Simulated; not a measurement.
# NbSCl3: single points with varied inputs

How do the results and run time of NbSCl3 respond when the settings are drawn wide?

Method: the settings change from run to run; program: unnamed code, Gaussian basis.

4 further runs of the same task are left out: 4 set aside as unsound or not needed.

## Step 1: The geometry

The geometry comes from an earlier relaxation with PBE-D4/def2-SVP; it is a stationary point. Nb takes a core potential in def2 sets; no spin-orbit term is included.

5 atoms, charge 0, spin multiplicity 1.

Atoms are counted from 1 here; the program's logs count them from 0.

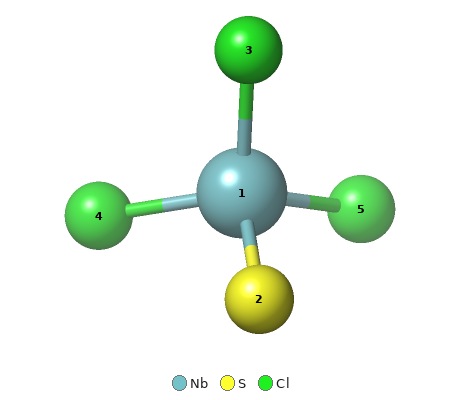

The geometry (niobium teal, sulfur yellow, chlorine green); atoms are numbered from 1 in the order of the file.

## Step 2: r2SCAN0/def2-TZVP

Set apart from the defaults: unrestricted orbitals, coordinates scaled by 0.96, D3(BJ) dispersion.

in.yaml

```yaml
crystal:
  periodic: [false, false, false]
  atoms:
    - {symbol: Nb, position_ang: [-0.000079, 0.000074, -0.010752]}
    - {symbol: S, position_ang: [0.010488, -0.014012, 2.046467]}
    - {symbol: Cl, position_ang: [2.085755, 0.009933, -0.689215]}
    - {symbol: Cl, position_ang: [-1.052614, 1.811354, -0.660832]}
    - {symbol: Cl, position_ang: [-1.043560, -1.807358, -0.685659]}
basis:
  gaussian: {orbitals: def2-TZVP}
magnetization: {spin_polarized: true, initial_magnetization: 0}
hamiltonian: {xc: {name: r2SCAN0}, dispersion: d3bj}
output: {forces: true}
```

The run is started by

```console
dft run in.yaml --threads 2 --pin off --events-out ev --progress --plain --max-ram 4352MiB
```

Output, shortened:

```text
Warning: the engine holds no damping parameters fitted to this dispersion correction and functional, so the run takes those fitted to r2scan0 beside the three-body term, which d3bj leaves out (hamiltonian.dispersion, under Limitations)
Functional definition: r2SCAN0
  name "r2SCAN0"
  cite "Bursch, Neugebauer, Ehlert & Grimme, J. Chem. Phys. 156, 134105 (2022) doi:10.1063/5.0086040"
  cite "Furness, Kaplan, Ning, Perdew & Sun, J. Phys. Chem. Lett. 11, 8208 (2020) doi:10.1021/acs.jpclett.0c02405"
  cite "Furness, Kaplan, Ning, Perdew & Sun, J. Phys. Chem. Lett. 11, 9248 (2020) doi:10.1021/acs.jpclett.0c03077"
  parent r2scan
[...]
1446 factors; their error is unknown
[...]
mean field -49958.33129055 eV, -1835.9348119545 hartree, gradient 3.6e-5 eV, S^2 0.000000; 0 other end points of the search recorded, 0 dependent functions left out
[...]
reference -49958.33130285 eV, -1835.9348124066 hartree; 40, 40 occupied and 148, 148 virtual orbitals, 1446 factors
Total energy: -49958.42544510 eV, -1835.9382720703 hartree
Atom 0 at    -0.000079     0.000074    -0.010752 Å, force    -0.004252     0.004282    -0.622849 eV/Å
Atom 1 at     0.010488    -0.014012     2.046467 Å, force     0.011041    -0.014921     2.178692 eV/Å
Atom 2 at     2.085755     0.009933    -0.689215 Å, force     1.502158     0.007373    -0.526617 eV/Å
Atom 3 at    -1.052614     1.811354    -0.660832 Å, force    -0.757721     1.304946    -0.505672 eV/Å
Atom 4 at    -1.043560    -1.807358    -0.685659 Å, force    -0.751226    -1.301680    -0.523554 eV/Å
Dipole moment:    -0.000850     0.001147    -0.167409 e Å
```

It took 19 s on 2 threads of Arm Neoverse V2, shared host; peak memory 0.95 GiB.

Largest force 2.179 eV/Å, dipole 0.80 D, ⟨S²⟩ 0.000.

## Step 3: BLYP/def2-SVPD

Set apart from the defaults: coordinates scaled by 0.92, finite nuclei, D4 dispersion.

in.yaml

```yaml
crystal:
  periodic: [false, false, false]
  atoms:
    - {symbol: Nb, position_ang: [-0.000075, 0.000071, -0.010304]}
    - {symbol: S, position_ang: [0.010051, -0.013428, 1.961198]}
    - {symbol: Cl, position_ang: [1.998849, 0.009519, -0.660497]}
    - {symbol: Cl, position_ang: [-1.008755, 1.735881, -0.633297]}
    - {symbol: Cl, position_ang: [-1.000079, -1.732052, -0.657090]}
basis:
  gaussian: {orbitals: def2-SVPD, nuclear_model: gaussian}
hamiltonian: {xc: {name: BLYP}, dispersion: d4}
scf: {omitted_lower_state_checks: [starts]}
output: {forces: true}
```

Same command.

Output, shortened:

```text
Functional definition: BLYP
  name "BLYP"
  cite "Becke, Phys. Rev. A 38, 3098 (1988) doi:10.1103/PhysRevA.38.3098"
  cite "Lee, Yang & Parr, Phys. Rev. B 37, 785 (1988) doi:10.1103/PhysRevB.37.785"
[...]
1375 factors; their error is unknown
[...]
mean field -49943.34739182 eV, -1835.3841638327 hartree, gradient 3.5e-5 eV, S^2 0.000000; 0 other end points of the search recorded, 0 dependent functions left out
[...]
reference -49943.34772881 eV, -1835.3841762167 hartree; 40, 40 occupied and 102, 102 virtual orbitals, 1375 factors
Total energy: -49943.93681031 eV, -1835.4058245627 hartree
Atom 0 at    -0.000075     0.000071    -0.010304 Å, force    -0.015377     0.020544    -2.997363 eV/Å
Atom 1 at     0.010051    -0.013428     1.961198 Å, force     0.041113    -0.055005     8.032710 eV/Å
Atom 2 at     1.998849     0.009519    -0.660497 Å, force     5.158667     0.024582    -1.704845 eV/Å
Atom 3 at    -1.008755     1.735881    -0.633297 Å, force    -2.603387     4.479916    -1.634554 eV/Å
Atom 4 at    -1.000079    -1.732052    -0.657090 Å, force    -2.581016    -4.470037    -1.695949 eV/Å
Dipole moment:    -0.000977     0.001314    -0.191834 e Å
Checks for a lower state left out: starts
```

It took 3.5 s on 2 threads of Arm Neoverse V2, shared host.

Largest force 8.033 eV/Å, dipole 0.92 D.

## Step 4: SPW92/def2-SVPD

Options: coordinates scaled by 1.05.

in.yaml

```yaml
crystal:
  periodic: [false, false, false]
  atoms:
    - {symbol: Nb, position_ang: [-0.000086, 0.000081, -0.011760]}
    - {symbol: S, position_ang: [0.011472, -0.015325, 2.238324]}
    - {symbol: Cl, position_ang: [2.281295, 0.010864, -0.753828]}
    - {symbol: Cl, position_ang: [-1.151297, 1.981168, -0.722785]}
    - {symbol: Cl, position_ang: [-1.141394, -1.976798, -0.749940]}
basis:
  gaussian: {orbitals: def2-SVPD}
hamiltonian: {xc: {name: SPW92}}
scf: {omitted_lower_state_checks: [starts]}
output: {forces: true}
```

Same command.

Output, shortened:

```text
Functional definition: SPW92
  name "SPW92"
  cite "Dirac, Proc. Camb. Phil. Soc. 26, 376 (1930) doi:10.1017/S0305004100016108"
  cite "Slater, Phys. Rev. 81, 385 (1951) doi:10.1103/PhysRev.81.385"
  cite "Perdew & Wang, Phys. Rev. B 45, 13244 (1992) doi:10.1103/PhysRevB.45.13244"
[...]
1375 factors; their error is unknown
[...]
mean field -49784.51243833 eV, -1829.5470869541 hartree, gradient 1.3e-5 eV, S^2 0.000000; 0 other end points of the search recorded, 0 dependent functions left out
[...]
reference -49784.51248996 eV, -1829.5470888514 hartree; 40, 40 occupied and 102, 102 virtual orbitals, 1375 factors
Total energy: -49784.51248996 eV, -1829.5470888514 hartree
Atom 0 at    -0.000086     0.000081    -0.011760 Å, force     0.005668    -0.007296     1.063549 eV/Å
Atom 1 at     0.011472    -0.015325     2.238324 Å, force    -0.015245     0.020231    -2.955245 eV/Å
Atom 2 at     2.281295     0.010864    -0.753828 Å, force    -1.904758    -0.009137     0.640253 eV/Å
Atom 3 at    -1.151297     1.981168    -0.722785 Å, force     0.961307    -1.654361     0.614382 eV/Å
Atom 4 at    -1.141394    -1.976798    -0.749940 Å, force     0.953029     1.650563     0.637062 eV/Å
Dipole moment:    -0.000404     0.000541    -0.078828 e Å
Checks for a lower state left out: starts
```

Run time: 1.9 s. Hardware: 2 threads of Arm Neoverse V2, shared host.

Largest force 2.955 eV/Å, dipole 0.38 D.

## Step 5: The runs in one table

```
            level  charge  multiplicity  geometry  functions  energy (eV)   time
r2SCAN0/def2-TZVP       0             1    scaled        188   -49958.425   19 s
   BLYP/def2-SVPD       0             1    scaled        142   -49943.937  3.5 s
  SPW92/def2-SVPD       0             1    scaled        142   -49784.512  1.9 s
```

## Step 6: Outcome

| quantity | value |
| --- | --- |
| runs | 3 |
| quickest | SPW92/def2-SVPD, 1.9 s |
| slowest | r2SCAN0/def2-TZVP, 19 s |

The runs differ in state or geometry as well as level, so their energies can't be set against each other. r2SCAN0/def2-TZVP took 10 times as long as SPW92/def2-SVPD. The jobs differ in tasks and options as well as level.
